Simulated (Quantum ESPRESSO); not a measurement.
# Atoms in SiO₂

SiO₂ in the tetragonal space group P4₃2₁2; a = 5.028 Å and c = 7.002 Å. Cell and atoms were relaxed with PBEsol in Quantum ESPRESSO.

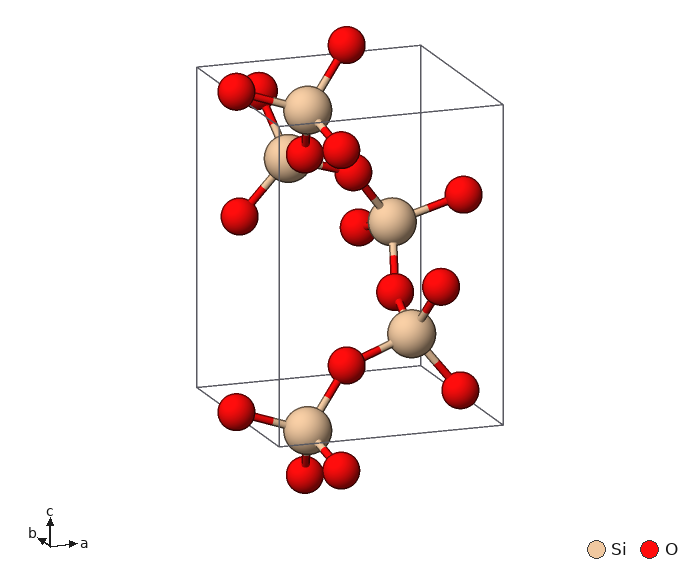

The frame is the conventional cell. Atoms beyond the cell are drawn where they complete the neighbours of those inside.

Around each Si lie four O, at the corners of a tetrahedron, 1.62 Å away. The SiO₄ tetrahedra share corners with one another. Each O is bound to two Si. The bonds link all atoms into one three-dimensional net.

With 4 formula units in a cell of 177.0 Å³ the density is 2.25 g/cm³. SiO₂ normally takes another structure (P3₁21).

Measured cost: 8.6 min on 4 MPI ranks of Arm Neoverse V1, shared host (Quantum ESPRESSO's pw.x, cell relaxation, PBEsol, SiO2, 12 atoms, k-mesh 4×4×4, cutoff 45 Ry).

[This study's Quantum ESPRESSO runs used version 7.5.]
